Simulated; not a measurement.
# How λ of TiC changes with the meshes

TiC (space group Fm3̄m, No. 225), with a = 4.333 Å. Computed with PBE. λ is the coupling constant of electrons and phonons, and the mesh of the coupling is the one on which the scattering of electrons was summed.

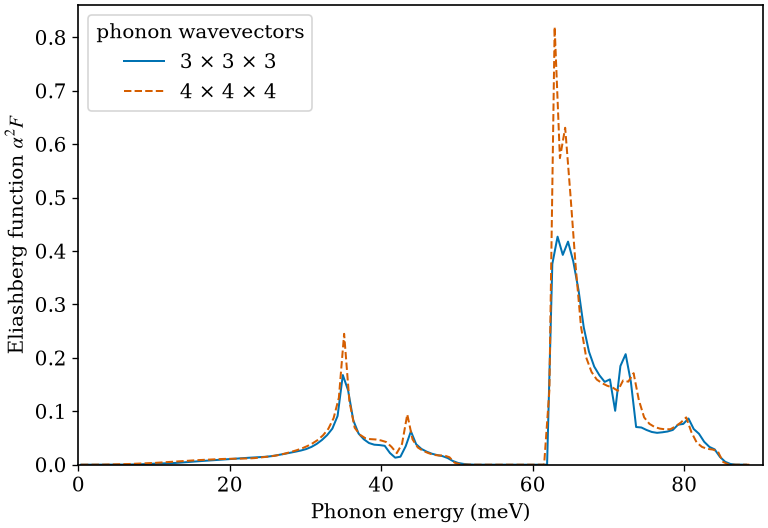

| phonon wavevectors | k-points | mesh of the coupling | λ | resistivity at 300 K (μΩ cm) |
| --- | --- | --- | --- | --- |
| 3 × 3 × 3 | 9 × 9 × 9 | 12 × 12 × 12 | 0.173 | 15.3 |
| 4 × 4 × 4 | 20 × 20 × 20 | 28 × 28 × 28 | 0.206 | 13.7 |

From the coarser to the finer set of meshes λ goes from 0.173 to 0.206, a change of 18.6 %. The meshes of electrons and phonons grow together, so the change belongs to both. Halving the mesh of the coupling within the last run changes λ by 6 %, so it is settled no better than that. How far the last value still is from that of endlessly fine meshes can't be read off these runs.

Measured cost of the runs behind these results (DFPT phonons and electron-phonon coupling, PBE, TiC, 2 atoms, cutoff 420 eV), all on 1 × NVIDIA GB200 (shared by up to 2 runs) with 16 threads of Arm Neoverse V2, shared host:

| k-mesh | q-mesh | dense mesh | wall time |
| --- | --- | --- | --- |
| 9×9×9 | 3×3×3 | 12×12×12 | 12 s |
| 20×20×20 | 4×4×4 | 28×28×28 | 35 s |
